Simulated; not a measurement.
Run report: BC6, single-point calculation (part 1 of 2)

System: BC6 (slab, 7 atoms in the cell).
Method: DFT PBE+D3(BJ), scalar-relativistic, plane waves, PAW, spin-polarised.

The structure derives from an entry of the Crystallography Open Database. It belongs to a series of runs on one base structure; here: B lifted by +0.30 A from its best place. Figures and captions count atoms from 1; the log counts them from 0 in places.

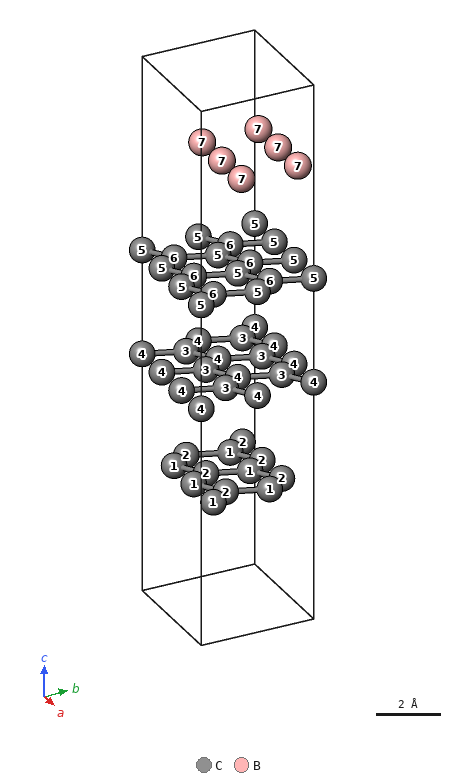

*The structure (ball-and-stick view of the 3 × 2 repeat of the cell, with the vacuum cut short, seen slightly off an axis; atoms are numbered from 1 in the order of the input).*

The input
```yaml
crystal:
  lattice:
    - [2.4650495083, 0.0, 0.0]
    - [-1.2325247541, 2.1347954957, 0.0]
    - [0.0, 0.0, 25.6987123411]
  atoms:
    - { symbol: C, position: [0.6666666667, 0.3333333334, 0.3307558716] }
    - { symbol: C, position: [0.3333333333, 0.6666666667, 0.330818521] }
    - { symbol: C, position: [0.3333333333, 0.6666666667, 0.4610562199] }
    - { symbol: C, position: [0.0, 0.0, 0.4611188691] }
    - { symbol: C, position: [0.0, 0.0, 0.5913565681] }
    - { symbol: C, position: [0.6666666667, 0.3333333334, 0.5914192174] }
    - { symbol: B, position: [0.6666666667, 0.8333333334, 0.7277969686], spin: 1.0 }
basis:
  ecutwfc: 420
kpoints:
  mp_grid: { grid: [12, 12, 1] }
hamiltonian:
  xc: pbe
  dispersion: d3bj
scf:
  occupations: { method: gaussian, width: 0.05 }
output:
  forces: true
  stress: true
  eigenvalues: true
  populations: true
  write_density: true
  write_potential: true
  elf: true
  volumetric_format: npy
magnetization:
  spin_polarized: true
efield:
  axis: 3
  dipole_correction: true
  ramp_width: 0.04
```

Run on 1 thread of AMD EPYC (Zen 3), 64 GiB of memory available, shared host.

Run as:
```bash
dft run input.yaml --threads 1 --pin off --max-ram 2560MiB --backend cpu --events-out ev --progress --plain --runs-dir out
```

Log
```
Engine: dft, x86_64-unknown-linux-gnu
Pseudopotentials: kind: paw
Pseudopotential: C, paw, valence charge 4, recommended cutoff 420 eV (normal), C.paw
Pseudopotential: B, paw, valence charge 3, recommended cutoff 420 eV (normal), B.paw
Functional definition: PBE
  parameter kappa = 0.804
  parameter beta = 0.06672455060314922
  exchange = pbe_x(kappa = kappa, mu = beta*pi^2/3)
  correlation = pbe_c(beta = beta)
Crystal: 7 atoms, lattice volume = 135.236 Å³
Basis set: ecut = 420 eV, 2551 PW (Γ), exchange–correlation on 36×36×360 points (8 copies of the dense FFT grid, shifted against one another)
Bands: 21, of which v1, the nominal top of the filled ones, is band 14 counted from 1 (13 counted from 0)
Symmetry: 2 space group operations
k-points: 43 of 144 (time reversal used)
Non-local potential: C, projectors of the file, l = 0: 2, l = 1: 2, l = 2: 1
Non-local potential: B, projectors of the file, l = 0: 2, l = 1: 2, l = 2: 1
PAW form: soft (Blöchl's): semilocal exchange-correlation on the pseudo side does not see the compensation charge
PAW one-centre angular grid: C, 110 points (default); XC on 64 Gauss nodes
PAW one-centre angular grid: B, 110 points (default); XC on 64 Gauss nodes
Starting moments: Σ|m| = 1 μB on 1 of 7 sites
Initial wavefunctions: pseudopotential atomic-orbital guess
Functional: x = pbe(κ = 0.804, μ = 0.2195149727645171), c = pbe(β = 0.06672455060314922)
SCF iter   1: F=—  HF=-1662.548905 eV  |F-HF|=—  |Δ(HF+E_count)|=         —  Δρ=4.50e-2 (↑4.50e-2 ↓4.22e-2)  dr2=2.72e1  dr2_m=9.23e-2  M=0.343 μB ∫|m|=0.375 μB  β_m=0.30  ethr=3.10e-3  p=0.000 e·Å  D=1.07e-7 V/Å  ΔV_dip=-0.00 eV  dr2_dipole=1.01e1  V_vac-E_F(+/−)=6.84/6.84 eV  ⟨swp⟩=8.6  Hψ=11094  notcnv=0  defer=2
efield: sawtooth ramp at fractional position 0.0093 (placed from the atoms, in the widest stretch of the axis that holds none; the zero of the levels goes with the place), width 0.0400; the density the first Hamiltonian is built on has a dipole p = 0.000 e·Å; the dipole correction subtracts the counter field D = 1.07e-7 V/Å, which shifts the + side's vacuum level by -0.00 eV against the − side's; the planar-averaged density in the ramp window peaks in size at 3.0e-7 e/Å³
preconditioner: auto → LDOS  [metal: Δε(μ)=0.013 eV  Ē_g=14.995 eV  σ=0.050 eV  W_gap=0.14  n_scr=16 (ndim 8)  ℏωp=16.6 eV  f_vac=0.452  D(μ)=2.72/eV (n_scr^D=14)]
spin=Collinear: LDOS preconditioning applied to the charge; magnetization (m = ρ↑ − ρ↓) channel mixes plain (no charge-response kernel on spin).
SCF iter   2: F=—  HF=-1660.722689 eV  |F-HF|=—  |Δ(HF+E_count)|=    1.83e0  Δρ=3.04e-2 (↑3.04e-2 ↓2.85e-2)  dr2=1.05e1  dr2_m=5.44e-2  M=0.307 μB ∫|m|=0.351 μB  β_m=0.30  ethr=3.10e-3  p=-0.005 e·Å  D=-7.30e-3 V/Å  ΔV_dip=0.19 eV  dr2_dipole=3.12e0  V_vac-E_F(+/−)=6.10/5.91 eV  ⟨swp⟩=3.0  Hψ=4131  notcnv=0  defer=178  κ⁻¹=1.0e0(r=1)
SCF iter   3: F=—  HF=-1659.159924 eV  |F-HF|=—  |Δ(HF+E_count)|=    1.56e0  Δρ=9.60e-3 (↑9.60e-3 ↓7.73e-3)  dr2=1.10e0  dr2_m=1.72e-2  M=0.366 μB ∫|m|=0.375 μB  β_m=0.30  ethr=3.10e-3  p=-0.031 e·Å  D=-4.13e-2 V/Å  ΔV_dip=1.06 eV  dr2_dipole=3.73e-1  V_vac-E_F(+/−)=5.14/4.08 eV  ⟨swp⟩=3.2  Hψ=4244  notcnv=0  defer=191  κ⁻¹=2.3e-2(r=2)
SCF iter   4: F=—  HF=-1659.080836 eV  |F-HF|=—  |Δ(HF+E_count)|=   7.91e-2  Δρ=7.01e-3 (↑7.01e-3 ↓5.27e-3)  dr2=6.46e-1  dr2_m=9.52e-3  M=0.361 μB ∫|m|=0.362 μB  β_m=0.30  ethr=3.10e-3  p=-0.042 e·Å  D=-5.58e-2 V/Å  ΔV_dip=1.43 eV  dr2_dipole=3.02e-1  V_vac-E_F(+/−)=5.07/3.63 eV  ⟨swp⟩=2.5  Hψ=2906  notcnv=0  defer=186  κ⁻¹=1.7e-3(r=3)
SCF iter   5: F=—  HF=-1659.089741 eV  |F-HF|=—  |Δ(HF+E_count)|=   8.91e-3  Δρ=6.22e-3 (↑6.22e-3 ↓4.77e-3)  dr2=5.71e-1  dr2_m=5.71e-3  M=0.348 μB ∫|m|=0.348 μB  β_m=0.30  ethr=2.39e-3  p=-0.046 e·Å  D=-6.20e-2 V/Å  ΔV_dip=1.59 eV  dr2_dipole=3.00e-1  V_vac-E_F(+/−)=5.02/3.43 eV  ⟨swp⟩=1.2  Hψ=1699  notcnv=0  defer=193  κ⁻¹=4.8e-4(r=4)
SCF iter   6: F=—  HF=-1659.095421 eV  |F-HF|=—  |Δ(HF+E_count)|=   5.68e-3  Δρ=4.96e-3 (↑4.96e-3 ↓3.58e-3)  dr2=3.54e-1  dr2_m=5.05e-3  M=0.303 μB ∫|m|=0.308 μB  β_m=0.30  ethr=2.11e-3  p=-0.044 e·Å  D=-5.82e-2 V/Å  ΔV_dip=1.50 eV  dr2_dipole=2.02e-1  V_vac-E_F(+/−)=4.85/3.35 eV  ⟨swp⟩=1.5  Hψ=2428  notcnv=0  defer=196  κ⁻¹=5.1e-5(r=5)
SCF iter   7: F=—  HF=-1659.086611 eV  |F-HF|=—  |Δ(HF+E_count)|=   8.81e-3  Δρ=4.60e-3 (↑4.60e-3 ↓3.37e-3)  dr2=1.56e-1  dr2_m=5.92e-3  M=0.240 μB ∫|m|=0.245 μB  β_m=0.30  ethr=1.31e-3  p=-0.027 e·Å  D=-3.59e-2 V/Å  ΔV_dip=0.92 eV  dr2_dipole=5.58e-2  V_vac-E_F(+/−)=4.84/3.91 eV  ⟨swp⟩=1.7  Hψ=1849  notcnv=0  defer=196  κ⁻¹=4.6e-5(r=6)
SCF iter   8: F=—  HF=-1659.096493 eV  |F-HF|=—  |Δ(HF+E_count)|=   9.88e-3  Δρ=3.51e-3 (↑3.51e-3 ↓2.35e-3)  dr2=4.78e-2  dr2_m=7.99e-3  M=0.164 μB ∫|m|=0.169 μB  β_m=0.30  ethr=5.79e-4  p=-0.017 e·Å  D=-2.34e-2 V/Å  ΔV_dip=0.60 eV  dr2_dipole=1.16e-2  V_vac-E_F(+/−)=4.81/4.21 eV  ⟨swp⟩=2.5  Hψ=2846  notcnv=0  defer=189  κ⁻¹=3.9e-5(r=7)
SCF iter   9: F=—  HF=-1659.114731 eV  |F-HF|=—  |Δ(HF+E_count)|=   1.82e-2  Δρ=3.09e-3 (↑3.09e-3 ↓2.95e-3)  dr2=3.88e-2  dr2_m=1.00e-2  M=0.091 μB ∫|m|=0.096 μB  β_m=0.30  ethr=1.77e-4  p=-0.008 e·Å  D=-1.03e-2 V/Å  ΔV_dip=0.26 eV  dr2_dipole=2.66e-2  V_vac-E_F(+/−)=5.03/4.77 eV  ⟨swp⟩=3.2  Hψ=2717  notcnv=0  defer=188  κ⁻¹=3.3e-5(r=8)
SCF iter  10: F=—  HF=-1659.118693 eV  |F-HF|=—  |Δ(HF+E_count)|=   3.96e-3  Δρ=2.59e-3 (↑2.49e-3 ↓2.59e-3)  dr2=3.01e-2  dr2_m=7.46e-3  M=0.059 μB ∫|m|=0.061 μB  β_m=0.30  ethr=1.44e-4  p=-0.013 e·Å  D=-1.68e-2 V/Å  ΔV_dip=0.43 eV  dr2_dipole=2.65e-2  V_vac-E_F(+/−)=5.10/4.67 eV  ⟨swp⟩=1.9  Hψ=2520  notcnv=0  defer=184  κ⁻¹=4.7e-5(r=8)
SCF iter  11: F=—  HF=-1659.119587 eV  |F-HF|=—  |Δ(HF+E_count)|=   8.94e-4  Δρ=2.29e-3 (↑2.29e-3 ↓1.99e-3)  dr2=5.75e-3  dr2_m=5.40e-3  M=0.027 μB ∫|m|=0.030 μB  β_m=0.30  ethr=1.11e-4  p=-0.027 e·Å  D=-3.57e-2 V/Å  ΔV_dip=0.92 eV  dr2_dipole=1.21e-3  V_vac-E_F(+/−)=5.20/4.28 eV  ⟨swp⟩=2.7  Hψ=2168  notcnv=0  defer=183  κ⁻¹=6.9e-4(r=8)
SCF iter  12: F=—  HF=-1659.125548 eV  |F-HF|=—  |Δ(HF+E_count)|=   5.96e-3  Δρ=1.90e-3 (↑1.74e-3 ↓1.90e-3)  dr2=1.46e-2  dr2_m=3.91e-3  M=0.003 μB ∫|m|=0.013 μB  β_m=0.30  ethr=2.13e-5  p=-0.024 e·Å  D=-3.18e-2 V/Å  ΔV_dip=0.82 eV  dr2_dipole=1.23e-2  V_vac-E_F(+/−)=5.26/4.44 eV  ⟨swp⟩=2.1  Hψ=2496  notcnv=0  defer=182  κ⁻¹=6.2e-4(r=8)
SCF iter  13: F=—  HF=-1659.127053 eV  |F-HF|=—  |Δ(HF+E_count)|=   1.51e-3  Δρ=1.26e-3 (↑1.22e-3 ↓1.26e-3)  dr2=2.10e-3  dr2_m=1.84e-3  M=0.006 μB ∫|m|=0.011 μB  β_m=1.00  ethr=2.13e-5  p=-0.030 e·Å  D=-4.00e-2 V/Å  ΔV_dip=1.03 eV  dr2_dipole=1.66e-3  V_vac-E_F(+/−)=5.35/4.32 eV  ⟨swp⟩=1.8  Hψ=2053  notcnv=0  defer=182  κ⁻¹=1.6e-4(r=8)
SCF iter  14: F=—  HF=-1659.130142 eV  |F-HF|=—  |Δ(HF+E_count)|=   3.09e-3  Δρ=2.56e-4 (↑2.00e-4 ↓2.56e-4)  dr2=1.62e-3  dr2_m=2.57e-5  M=0.001 μB ∫|m|=0.003 μB  β_m=0.30  ethr=7.76e-6  p=-0.034 e·Å  D=-4.52e-2 V/Å  ΔV_dip=1.16 eV  dr2_dipole=1.18e-3  V_vac-E_F(+/−)=5.47/4.31 eV  ⟨swp⟩=2.3  Hψ=2527  notcnv=0  defer=181  κ⁻¹=3.0e-5(r=8)
SCF iter  15: F=—  HF=-1659.130234 eV  |F-HF|=—  |Δ(HF+E_count)|=   9.28e-5  Δρ=2.89e-4 (↑2.89e-4 ↓2.53e-4)  dr2=6.03e-3  dr2_m=9.42e-6  M=0.003 μB ∫|m|=0.004 μB  β_m=0.30  ethr=6.00e-6  p=-0.036 e·Å  D=-4.82e-2 V/Å  ΔV_dip=1.24 eV  dr2_dipole=4.47e-3  V_vac-E_F(+/−)=5.50/4.26 eV  ⟨swp⟩=1.5  Hψ=2159  notcnv=0  defer=180  κ⁻¹=3.8e-5(r=8)
SCF iter  16: F=—  HF=-1659.130119 eV  |F-HF|=—  |Δ(HF+E_count)|=   1.15e-4  Δρ=1.50e-4 (↑1.03e-4 ↓1.50e-4)  dr2=1.05e-3  dr2_m=8.38e-6  M=0.001 μB ∫|m|=0.002 μB  β_m=0.42  ethr=6.00e-6  p=-0.034 e·Å  D=-4.60e-2 V/Å  ΔV_dip=1.18 eV  dr2_dipole=7.90e-4  V_vac-E_F(+/−)=5.49/4.30 eV  ⟨swp⟩=1.5  Hψ=1760  notcnv=0  defer=180
Mixer restart at iter 16: flushing history
spin-set hold released at iteration 16 (site moments' squared step at or under half its running peak, from the soft ceiling on): the magnetisation degrees of freedom join the quasi-Newton model from the next iteration; the mixer history was flushed
SCF iter  17: F=—  HF=-1659.130101 eV  |F-HF|=—  |Δ(HF+E_count)|=   1.85e-5  Δρ=1.00e-4 (↑6.71e-5 ↓1.00e-4)  dr2=4.65e-4  dr2_m=3.71e-6  M=0.001 μB ∫|m|=0.002 μB  β_m=0.60  ethr=3.90e-6  p=-0.035 e·Å  D=-4.63e-2 V/Å  ΔV_dip=1.19 eV  dr2_dipole=3.51e-4  V_vac-E_F(+/−)=5.49/4.30 eV  ⟨swp⟩=1.0  Hψ=1651  notcnv=0  defer=180
density mixer auto → msr1: a metal under ldos (density of states about μ 0.39 of a free-electron gas's, 16 screened modes)
SCF iter  18: F=—  HF=-1659.130091 eV  |F-HF|=—  |Δ(HF+E_count)|=   9.93e-6  Δρ=3.43e-5 (↑3.43e-5 ↓3.27e-5)  dr2=1.49e-5  dr2_m=1.65e-8  M=0.000 μB ∫|m|=0.000 μB  β_m=0.47  ethr=1.72e-6  p=-0.035 e·Å  D=-4.70e-2 V/Å  ΔV_dip=1.21 eV  dr2_dipole=5.54e-6  V_vac-E_F(+/−)=5.50/4.29 eV  ⟨swp⟩=1.3  Hψ=1678  notcnv=0  defer=180
SCF iter  19: F=—  HF=-1659.130085 eV  |F-HF|=—  |Δ(HF+E_count)|=   5.97e-6  Δρ=8.84e-6 (↑8.84e-6 ↓7.75e-6)  dr2=2.71e-6  dr2_m=2.15e-8  M=0.000 μB ∫|m|=0.000 μB  β_m=0.71  ethr=5.51e-8  p=-0.035 e·Å  D=-4.70e-2 V/Å  ΔV_dip=1.21 eV  dr2_dipole=1.94e-6  V_vac-E_F(+/−)=5.50/4.29 eV  ⟨swp⟩=2.4  Hψ=2706  notcnv=0  defer=176
SCF iter  20: F=—  HF=-1659.130086 eV  |F-HF|=—  |Δ(HF+E_count)|=   1.49e-6  Δρ=5.83e-6 (↑5.24e-6 ↓5.83e-6)  dr2=5.17e-7  dr2_m=5.28e-9  M=0.000 μB ∫|m|=0.000 μB  β_m=0.64  ethr=1.00e-8  p=-0.035 e·Å  D=-4.69e-2 V/Å  ΔV_dip=1.21 eV  dr2_dipole=3.05e-7  V_vac-E_F(+/−)=5.50/4.29 eV  ⟨swp⟩=1.3  Hψ=1878  notcnv=0  defer=176
SCF iter  21: F=—  HF=-1659.130086 eV  |F-HF|=—  |Δ(HF+E_count)|=   2.56e-8  Δρ=2.41e-6 (↑2.41e-6 ↓2.12e-6)  dr2=4.90e-8  dr2_m=1.79e-9  M=0.000 μB ∫|m|=0.000 μB  β_m=0.56  ethr=3.70e-10  p=-0.035 e·Å  D=-4.69e-2 V/Å  ΔV_dip=1.21 eV  dr2_dipole=1.54e-8  V_vac-E_F(+/−)=5.50/4.29 eV  ⟨swp⟩=21.7  Hψ=16668  notcnv=0
SCF iter  22: F=—  HF=-1659.130086 eV  |F-HF|=—  |Δ(HF+E_count)|=   7.22e-9  Δρ=1.04e-6 (↑7.42e-7 ↓1.04e-6)  dr2=2.64e-9  dr2_m=6.69e-10  M=0.000 μB ∫|m|=0.000 μB  β_m=0.59  ethr=1.81e-10  p=-0.035 e·Å  D=-4.69e-2 V/Å  ΔV_dip=1.21 eV  dr2_dipole=1.07e-9  V_vac-E_F(+/−)=5.50/4.29 eV  ⟨swp⟩=10.5  Hψ=10560  notcnv=0
SCF iter  23: F=—  HF=-1659.130086 eV  |F-HF|=—  |Δ(HF+E_count)|=   7.01e-9  Δρ=5.99e-7 (↑5.99e-7 ↓4.00e-7)  dr2=5.17e-10  dr2_m=2.62e-10  M=0.000 μB ∫|m|=0.000 μB  β_m=0.59  ethr=9.78e-12  p=-0.035 e·Å  D=-4.69e-2 V/Å  ΔV_dip=1.21 eV  dr2_dipole=3.22e-11  V_vac-E_F(+/−)=5.50/4.29 eV  ⟨swp⟩=9.6  Hψ=9874  notcnv=0
SCF iter  24: F=—  HF=-1659.130086 eV  |F-HF|=—  |Δ(HF+E_count)|=   2.35e-9  Δρ=2.17e-7 (↑2.17e-7 ↓1.83e-7)  dr2=6.34e-11  dr2_m=4.39e-11  M=0.000 μB ∫|m|=0.000 μB  β_m=0.62  ethr=1.92e-12  p=-0.035 e·Å  D=-4.69e-2 V/Å  ΔV_dip=1.21 eV  dr2_dipole=1.54e-11  V_vac-E_F(+/−)=5.50/4.29 eV  ⟨swp⟩=7.9  Hψ=9387  notcnv=0
SCF iter  25: F=-1659.130086 eV  HF=-1659.130086 eV  |F-HF|=8.50e-11  |Δ(HF+E_count)|=  6.03e-11  Δρ=1.11e-7 (↑9.78e-8 ↓1.11e-7)  dr2=2.03e-11  dr2_m=1.08e-11  M=0.000 μB ∫|m|=0.000 μB  ethr=1.00e-12  p=-0.035 e·Å  D=-4.69e-2 V/Å  ΔV_dip=1.21 eV  dr2_dipole=2.91e-12  V_vac-E_F(+/−)=5.50/4.29 eV  ⟨swp⟩=6.7  Hψ=8544  notcnv=0
SCF 1 converged in 25 iterations: F = -1659.130086 eV  dr2 = 2.03e-11
  greatest PAW one-centre occupation: 0.673 electrons in one spin orbital (limit 2), on the C atom at site 5 (counted from 0), in its partial waves of l = 0
```

Run time: the PBE+D3(BJ) single point behind this (7 atoms in its input) took 66 s of wall time on one thread of AMD EPYC 7R43 (Zen 3). The machine was shared, and the program was a development build.
